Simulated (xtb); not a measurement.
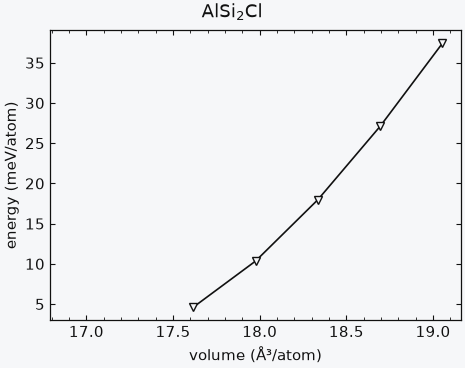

The figure shows the energy against volume for AlSi₂Cl, space group P3m1 (No. 156) (cell built by us, not taken from a database).

Structure:
```yaml
crystal:
  lattice:
    - [3.75056, 0.00000, 0.00000]
    - [-1.87528, 3.24808, 0.00000]
    - [0.00000, 0.00000, 5.90230]
  atoms:
    - { symbol: Al, position: [0.66667, 0.33333, 0.18461] }
    - { symbol: Si, position: [0.33333, 0.66667, 0.07028] }
    - { symbol: Si, position: [0.66667, 0.33333, 0.56628] }
    - { symbol: Cl, position: [0.00000, 0.00000, 0.79974] }
```

Method: interatomic potential or force field; energies at scaled volumes of the given cell, shape and fractions fixed, counted from the fit's minimum, third-order Birch-Murnaghan fit (xtb 6.7.1).

- method: GFN-FF
- potentials: GFN FF

The points at volume 16.90 Å³/atom and 17.26 Å³/atom are left out of the plot. What values does the calculation give there?

| volume (Å³/atom) | energy (meV/atom) |
| --- | --- |
| 16.90 | 0.03 |
| 17.26 | 1.02 |

Note: the fit and the printed pressures don't fully agree, or the minimum lies near the end of the range; periodic GFN-FF energy per atom depends on the supercell; shape and atomic fractions are frozen while scaling, which makes layered, chain and framework solids too stiff.

The xtb run behind this took 0.44 s of wall time on one thread of Arm Neoverse N1. Launch command: `xtb POSCAR --gfnff --grad`. The host was shared, so the time is rough.
